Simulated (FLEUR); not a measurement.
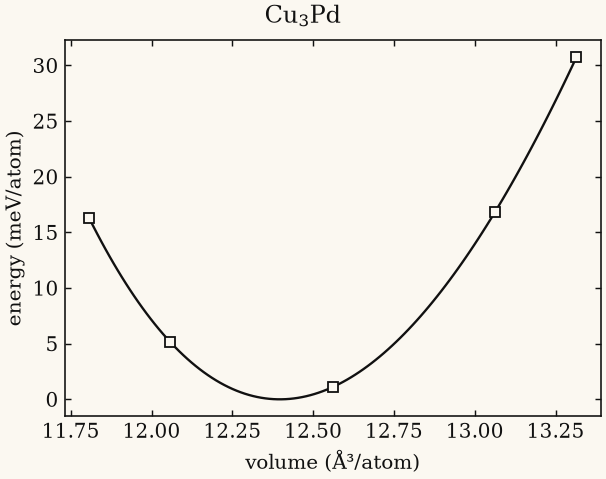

The plot gives the computed energy against volume for Cu₃Pd, space group Pm-3m (No. 221).

The given structure:
```xyz
4
Lattice="3.6900 0.0000 0.0000 0.0000 3.6900 0.0000 0.0000 0.0000 3.6900" Properties=species:S:1:pos:R:3 pbc="T T T"
Pd    0.0000    0.0000    0.0000
Cu    1.8450    1.8450    0.0000
Cu    1.8450    0.0000    1.8450
Cu    0.0000    1.8450    1.8450
```

Calculation (FLEUR MaX-R8.1 (later development tree)): all-electron LAPW DFT, no spin polarisation; energies at scaled volumes of the given cell, shape and fractions fixed, counted from the fit's minimum, third-order Birch-Murnaghan fit. Level: r2SCAN.

k mesh 7×7×7; occupations Fermi–Dirac; smearing width 0.05 eV; potentials all electron; program settings basis FLAPW, kmax 4.83 1/bohr.

This calculation gives: equilibrium volume 12.40 Å³/atom and bulk modulus 168 GPa.

Now Cu is replaced by Al on all its sites, which gives Al₃Pd in the same structure. Predict the effect.

The equilibrium volume rises from 12.40 to 15.15 Å³/atom (+22 %) and the bulk modulus falls from 168 to 122 GPa (−27 %).

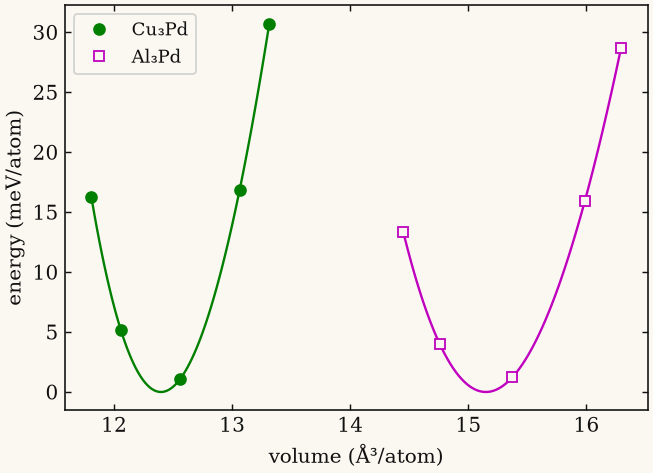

The two results together.

V0 and the bulk modulus come from third-order Birch–Murnaghan fits.
